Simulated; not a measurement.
# MoNH (triplet): PBE, BLYP, r2SCAN, B97M-V, PBE0, B3LYP over vertical spin and charge gaps, def2-QZVPP

How well do these functionals follow the top wave-function level for MoNH (triplet) over vertical spin and charge gaps?

The runs use an electronic-structure code, Gaussian basis; def2-QZVPP, all electrons in the functionals.

Plan: PBE, BLYP, r2SCAN, B97M-V, PBE0, B3LYP, at charge 0, triplet; charge 0, singlet; charge 0, quintet; charge 1, doublet; charge 1, quartet.

2 further runs of the same task are left out: 2 set aside as unsound or not needed. Runs told in other sessions of the task aren't counted.

## 1. What is computed

The geometry is a PBE0/def2-TZVP stationary point (not a proven minimum). No spin-orbit coupling is included. Elements past krypton take def2 core potentials.

3 atoms, charge 0, spin multiplicity 3.

Atoms are counted from 1 here; the program's logs count them from 0.

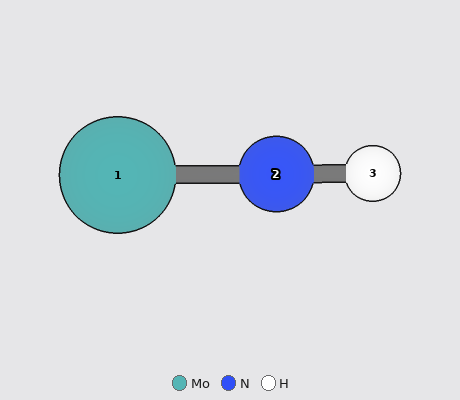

The geometry (molybdenum teal, nitrogen blue, hydrogen white); atoms are numbered from 1 in the order of the file.

As a file:

```xyz
3
charge 0, multiplicity 3
Mo    0.0000    0.0000    1.4524
N     0.0000    0.0000   -0.2189
H     0.0000    0.0000   -1.2336
```

No dispersion term is added; B97M-V holds VV10 nonlocal correlation. B3LYP takes the VWN-RPA correlation.

The geometry shown and the zero of energy belong to the point charge 0, triplet. The yardstick, UCCSD(T), and other wave-function levels (R restricted, U unrestricted, valence and pair active spaces) come from earlier runs.

## 2. PBE, charge 0, triplet

Input file in.yaml:

```yaml
crystal:
  periodic: [false, false, false]
  atoms:
    - {symbol: Mo, position_ang: [0.000000, 0.000000, 1.452433]}
    - {symbol: N, position_ang: [0.000000, 0.000000, -0.218867]}
    - {symbol: H, position_ang: [0.000000, 0.000000, -1.233567]}
basis:
  gaussian: {orbitals: "def2-QZVPP.json"}
magnetization: {spin_polarized: true, initial_magnetization: 2}
hamiltonian: {xc: {name: PBE}}
output: {orbitals: {seedname: orbitals}}
```

Command:

```console
> dft run in.yaml --threads 2 --pin off --events-out ev --progress --plain --max-ram 24576MiB --backend cuda --devices 0, --max-vram 18GiB
```

The log of the run, cut to the lines that bear on the results:

```text
Functional definition: PBE
  name "PBE"
  cite "Perdew, Burke & Ernzerhof, Phys. Rev. Lett. 77, 3865 (1996) doi:10.1103/PhysRevLett.77.3865"
  parent pbe
[...]
621 factors; their error is unknown
[...]
mean field -3359.38703917 eV, -123.4551966151 hartree, gradient 9.3e-6 eV, S^2 2.067132; 10 other end points of the search recorded, 0 dependent functions left out
reference -3359.38707954 eV, -123.4551980988 hartree; 12, 10 occupied and 156, 158 virtual orbitals, 621 factors
Total energy: -3359.38707954 eV, -123.4551980988 hartree
```

It took 35 s on 1 × H100 (card shared with other runs) with 2 threads of AMD EPYC 7R13, shared host; peak host memory 0.82 GiB.

From the report: ⟨S²⟩ of the determinant 2.067 (pure triplet: 2.00).

## 3. PBE, charge 0, singlet

Changes to in.yaml since step 2:

```diff
@@ -8,3 +8,3 @@
   gaussian: {orbitals: "def2-QZVPP.json"}
-magnetization: {spin_polarized: true, initial_magnetization: 2}
+magnetization: {spin_polarized: true, initial_magnetization: 0}
 hamiltonian: {xc: {name: PBE}}
```

The command is unchanged.

The log of the run, cut to the lines that bear on the results:

```text
Functional definition: PBE
  name "PBE"
  cite "Perdew, Burke & Ernzerhof, Phys. Rev. Lett. 77, 3865 (1996) doi:10.1103/PhysRevLett.77.3865"
  parent pbe
[...]
621 factors; their error is unknown
[...]
mean field -3359.13733507 eV, -123.4460201589 hartree, gradient 1.6e-5 eV, S^2 1.002020; 4 other end points of the search recorded, 0 dependent functions left out
reference -3359.13737411 eV, -123.4460215936 hartree; 11, 11 occupied and 157, 157 virtual orbitals, 621 factors
Total energy: -3359.13737411 eV, -123.4460215936 hartree
```

Wall time 10 s (1 × H100 (card shared with other runs) with 2 threads of AMD EPYC 7R13, shared host); peak host memory 0.81 GiB.

From the report: ⟨S²⟩ of the determinant 1.002 (pure singlet: 0.00). The determinant of PBE (⟨S²⟩ 1.00) is far from a pure spin state, so its energy mixes those of several spin states; that is harmless only where they are near-degenerate.

From charge 0, triplet: +5.8 kcal/mol.

## 4. PBE, charge 0, quintet

Changes to in.yaml since step 3:

```diff
@@ -8,3 +8,3 @@
   gaussian: {orbitals: "def2-QZVPP.json"}
-magnetization: {spin_polarized: true, initial_magnetization: 0}
+magnetization: {spin_polarized: true, initial_magnetization: 4}
 hamiltonian: {xc: {name: PBE}}
```

The command is unchanged.

The log of the run, cut to the lines that bear on the results:

```text
Functional definition: PBE
  name "PBE"
  cite "Perdew, Burke & Ernzerhof, Phys. Rev. Lett. 77, 3865 (1996) doi:10.1103/PhysRevLett.77.3865"
  parent pbe
[...]
621 factors; their error is unknown
[...]
mean field -3359.23462003 eV, -123.4495953153 hartree, gradient 1.0e-5 eV, S^2 6.026430; 12 other end points of the search recorded, 0 dependent functions left out
reference -3359.23467918 eV, -123.4495974887 hartree; 13, 9 occupied and 155, 159 virtual orbitals, 621 factors
Total energy: -3359.23467918 eV, -123.4495974887 hartree
```

Run time: 12 s. Hardware: 1 × H100 (card shared with other runs) with 2 threads of AMD EPYC 7R13, shared host; peak host memory 0.78 GiB.

From the report: ⟨S²⟩ of the determinant 6.026 (pure quintet: 6.00).

From charge 0, triplet: +3.5 kcal/mol.

## 5. PBE, charge 1, doublet

Changes to in.yaml since step 4:

```diff
@@ -8,3 +8,4 @@
   gaussian: {orbitals: "def2-QZVPP.json"}
-magnetization: {spin_polarized: true, initial_magnetization: 4}
+total_charge: 1
+magnetization: {spin_polarized: true, initial_magnetization: 1}
 hamiltonian: {xc: {name: PBE}}
```

The command is unchanged.

The log of the run, cut to the lines that bear on the results:

```text
Functional definition: PBE
  name "PBE"
  cite "Perdew, Burke & Ernzerhof, Phys. Rev. Lett. 77, 3865 (1996) doi:10.1103/PhysRevLett.77.3865"
  parent pbe
[...]
621 factors; their error is unknown
[...]
mean field -3352.38735245 eV, -123.1979628729 hartree, gradient 1.7e-5 eV, S^2 1.695821; 9 other end points of the search recorded, 0 dependent functions left out
reference -3352.38739057 eV, -123.1979642736 hartree; 11, 10 occupied and 157, 158 virtual orbitals, 621 factors
Total energy: -3352.38739057 eV, -123.1979642736 hartree
```

Run time: 7.5 s. Hardware: 1 × H100 (card shared with other runs) with 2 threads of AMD EPYC 7R13, shared host; peak host memory 0.79 GiB.

From the report: ⟨S²⟩ of the determinant 1.696 (pure doublet: 0.75). The determinant of PBE (⟨S²⟩ 1.70) is far from a pure spin state, so its energy mixes those of several spin states; that is harmless only where they are near-degenerate.

From charge 0, triplet: +161.4 kcal/mol.

## 6. PBE, charge 1, quartet

Changes to in.yaml since step 5:

```diff
@@ -9,3 +9,3 @@
 total_charge: 1
-magnetization: {spin_polarized: true, initial_magnetization: 1}
+magnetization: {spin_polarized: true, initial_magnetization: 3}
 hamiltonian: {xc: {name: PBE}}
```

Launched as before.

The log of the run, cut to the lines that bear on the results:

```text
Functional definition: PBE
  name "PBE"
  cite "Perdew, Burke & Ernzerhof, Phys. Rev. Lett. 77, 3865 (1996) doi:10.1103/PhysRevLett.77.3865"
  parent pbe
[...]
621 factors; their error is unknown
[...]
mean field -3353.00793978 eV, -123.2207690366 hartree, gradient 5.0e-5 eV, S^2 3.803764; 3 other end points of the search recorded, 0 dependent functions left out
reference -3353.00798333 eV, -123.2207706368 hartree; 12, 9 occupied and 156, 159 virtual orbitals, 621 factors
Total energy: -3353.00798333 eV, -123.2207706368 hartree
```

It took 5.5 s on 1 × H100 (card shared with other runs) with 2 threads of AMD EPYC 7R13, shared host; peak host memory 0.78 GiB.

From the report: ⟨S²⟩ of the determinant 3.804 (pure quartet: 3.75).

From charge 0, triplet: +147.1 kcal/mol.

## 7. BLYP, charge 0, triplet

Changes to in.yaml since step 6:

```diff
@@ -8,5 +8,3 @@
   gaussian: {orbitals: "def2-QZVPP.json"}
-total_charge: 1
-magnetization: {spin_polarized: true, initial_magnetization: 3}
-hamiltonian: {xc: {name: PBE}}
-output: {orbitals: {seedname: orbitals}}
+magnetization: {spin_polarized: true, initial_magnetization: 2}
+hamiltonian: {xc: {name: BLYP}}
```

Launched as before.

The log of the run, cut to the lines that bear on the results:

```text
Functional definition: BLYP
  name "BLYP"
  cite "Becke, Phys. Rev. A 38, 3098 (1988) doi:10.1103/PhysRevA.38.3098"
  cite "Lee, Yang & Parr, Phys. Rev. B 37, 785 (1988) doi:10.1103/PhysRevB.37.785"
[...]
621 factors; their error is unknown
[...]
mean field -3359.68635416 eV, -123.4661962382 hartree, gradient 2.3e-5 eV, S^2 2.052179; 8 other end points of the search recorded, 0 dependent functions left out
reference -3359.68660592 eV, -123.4662054903 hartree; 12, 10 occupied and 156, 158 virtual orbitals, 621 factors
Total energy: -3359.68660592 eV, -123.4662054903 hartree
```

It took 37 s on 1 × H100 (card shared with other runs) with 2 threads of AMD EPYC 7R13, shared host; peak host memory 0.81 GiB.

From the report: ⟨S²⟩ of the determinant 2.052 (pure triplet: 2.00).

## 8. BLYP, charge 0, singlet

Changes to in.yaml since step 7:

```diff
@@ -8,3 +8,3 @@
   gaussian: {orbitals: "def2-QZVPP.json"}
-magnetization: {spin_polarized: true, initial_magnetization: 2}
+magnetization: {spin_polarized: true, initial_magnetization: 0}
 hamiltonian: {xc: {name: BLYP}}
```

Same command.

The log of the run, cut to the lines that bear on the results:

```text
Functional definition: BLYP
  name "BLYP"
  cite "Becke, Phys. Rev. A 38, 3098 (1988) doi:10.1103/PhysRevA.38.3098"
  cite "Lee, Yang & Parr, Phys. Rev. B 37, 785 (1988) doi:10.1103/PhysRevB.37.785"
[...]
621 factors; their error is unknown
[...]
mean field -3359.47775090 eV, -123.4585302096 hartree, gradient 2.5e-5 eV, S^2 1.001725; 8 other end points of the search recorded, 0 dependent functions left out
reference -3359.47800257 eV, -123.4585394584 hartree; 11, 11 occupied and 157, 157 virtual orbitals, 621 factors
Total energy: -3359.47800257 eV, -123.4585394584 hartree
```

It took 8.5 s on 1 × H100 (card shared with other runs) with 2 threads of AMD EPYC 7R13, shared host; peak host memory 0.78 GiB.

From the report: ⟨S²⟩ of the determinant 1.002 (pure singlet: 0.00). The determinant of BLYP (⟨S²⟩ 1.00) is far from a pure spin state, so its energy mixes those of several spin states; that is harmless only where they are near-degenerate.

From charge 0, triplet: +4.8 kcal/mol.

## 9. BLYP, charge 0, quintet

Changes to in.yaml since step 8:

```diff
@@ -8,3 +8,3 @@
   gaussian: {orbitals: "def2-QZVPP.json"}
-magnetization: {spin_polarized: true, initial_magnetization: 0}
+magnetization: {spin_polarized: true, initial_magnetization: 4}
 hamiltonian: {xc: {name: BLYP}}
```

Launched as before.

The log of the run, cut to the lines that bear on the results:

```text
Functional definition: BLYP
  name "BLYP"
  cite "Becke, Phys. Rev. A 38, 3098 (1988) doi:10.1103/PhysRevA.38.3098"
  cite "Lee, Yang & Parr, Phys. Rev. B 37, 785 (1988) doi:10.1103/PhysRevB.37.785"
[...]
621 factors; their error is unknown
[...]
mean field -3359.22758539 eV, -123.4493367970 hartree, gradient 2.8e-5 eV, S^2 6.017036; 12 other end points of the search recorded, 0 dependent functions left out
reference -3359.22787148 eV, -123.4493473103 hartree; 13, 9 occupied and 155, 159 virtual orbitals, 621 factors
Total energy: -3359.22787148 eV, -123.4493473103 hartree
```

Run time: 25 s. Hardware: 1 × H100 (card shared with other runs) with 2 threads of AMD EPYC 7R13, shared host; peak host memory 0.79 GiB.

From the report: ⟨S²⟩ of the determinant 6.017 (pure quintet: 6.00).

From charge 0, triplet: +10.6 kcal/mol.

## 10. BLYP, charge 1, doublet

Changes to in.yaml since step 9:

```diff
@@ -8,3 +8,4 @@
   gaussian: {orbitals: "def2-QZVPP.json"}
-magnetization: {spin_polarized: true, initial_magnetization: 4}
+total_charge: 1
+magnetization: {spin_polarized: true, initial_magnetization: 1}
 hamiltonian: {xc: {name: BLYP}}
```

Launched as before.

The log of the run, cut to the lines that bear on the results:

```text
Functional definition: BLYP
  name "BLYP"
  cite "Becke, Phys. Rev. A 38, 3098 (1988) doi:10.1103/PhysRevA.38.3098"
  cite "Lee, Yang & Parr, Phys. Rev. B 37, 785 (1988) doi:10.1103/PhysRevB.37.785"
[...]
621 factors; their error is unknown
[...]
mean field -3352.66690336 eV, -123.2082361792 hartree, gradient 2.4e-5 eV, S^2 1.696314; 10 other end points of the search recorded, 0 dependent functions left out
reference -3352.66715954 eV, -123.2082455938 hartree; 11, 10 occupied and 157, 158 virtual orbitals, 621 factors
Total energy: -3352.66715954 eV, -123.2082455938 hartree
```

It took 9 s on 1 × H100 (card shared with other runs) with 2 threads of AMD EPYC 7R13, shared host; peak host memory 0.79 GiB.

From the report: ⟨S²⟩ of the determinant 1.696 (pure doublet: 0.75). The determinant of BLYP (⟨S²⟩ 1.70) is far from a pure spin state, so its energy mixes those of several spin states; that is harmless only where they are near-degenerate.

From charge 0, triplet: +161.9 kcal/mol.

## 11. BLYP, charge 1, quartet

Changes to in.yaml since step 10:

```diff
@@ -9,3 +9,3 @@
 total_charge: 1
-magnetization: {spin_polarized: true, initial_magnetization: 1}
+magnetization: {spin_polarized: true, initial_magnetization: 3}
 hamiltonian: {xc: {name: BLYP}}
```

Launched as before.

The log of the run, cut to the lines that bear on the results:

```text
Functional definition: BLYP
  name "BLYP"
  cite "Becke, Phys. Rev. A 38, 3098 (1988) doi:10.1103/PhysRevA.38.3098"
  cite "Lee, Yang & Parr, Phys. Rev. B 37, 785 (1988) doi:10.1103/PhysRevB.37.785"
[...]
621 factors; their error is unknown
[...]
mean field -3353.15354049 eV, -123.2261197639 hartree, gradient 4.9e-6 eV, S^2 3.786985; 5 other end points of the search recorded, 0 dependent functions left out
reference -3353.15380379 eV, -123.2261294401 hartree; 12, 9 occupied and 156, 159 virtual orbitals, 621 factors
Total energy: -3353.15380379 eV, -123.2261294401 hartree
```

Wall time 7 s (1 × H100 (card shared with other runs) with 2 threads of AMD EPYC 7R13, shared host); peak host memory 0.78 GiB.

From the report: ⟨S²⟩ of the determinant 3.787 (pure quartet: 3.75).

From charge 0, triplet: +150.7 kcal/mol.

## 12. r2SCAN, charge 0, triplet

Changes to in.yaml since step 11:

```diff
@@ -8,4 +8,3 @@
   gaussian: {orbitals: "def2-QZVPP.json"}
-total_charge: 1
-magnetization: {spin_polarized: true, initial_magnetization: 3}
-hamiltonian: {xc: {name: BLYP}}
+magnetization: {spin_polarized: true, initial_magnetization: 2}
+hamiltonian: {xc: {name: r2SCAN}}
```

Same command.

The log of the run, cut to the lines that bear on the results:

```text
Functional definition: r2SCAN
  name "r2SCAN"
  cite "Furness, Kaplan, Ning, Perdew & Sun, J. Phys. Chem. Lett. 11, 8208 (2020) doi:10.1021/acs.jpclett.0c02405"
  cite "Furness, Kaplan, Ning, Perdew & Sun, J. Phys. Chem. Lett. 11, 9248 (2020) doi:10.1021/acs.jpclett.0c03077"
  parent r2scan
[...]
621 factors; their error is unknown
[...]
mean field -3360.27848432 eV, -123.4879566202 hartree, gradient 3.9e-6 eV, S^2 2.283344; 8 other end points of the search recorded, 0 dependent functions left out
reference -3360.27851090 eV, -123.4879575969 hartree; 12, 10 occupied and 156, 158 virtual orbitals, 621 factors
Total energy: -3360.27851090 eV, -123.4879575969 hartree
```

Run time: 47 s. Hardware: 1 × H100 (card shared with other runs) with 2 threads of AMD EPYC 7R13, shared host; peak host memory 0.84 GiB.

From the report: ⟨S²⟩ of the determinant 2.283 (pure triplet: 2.00).

(Part 1 of 3 ends here.)
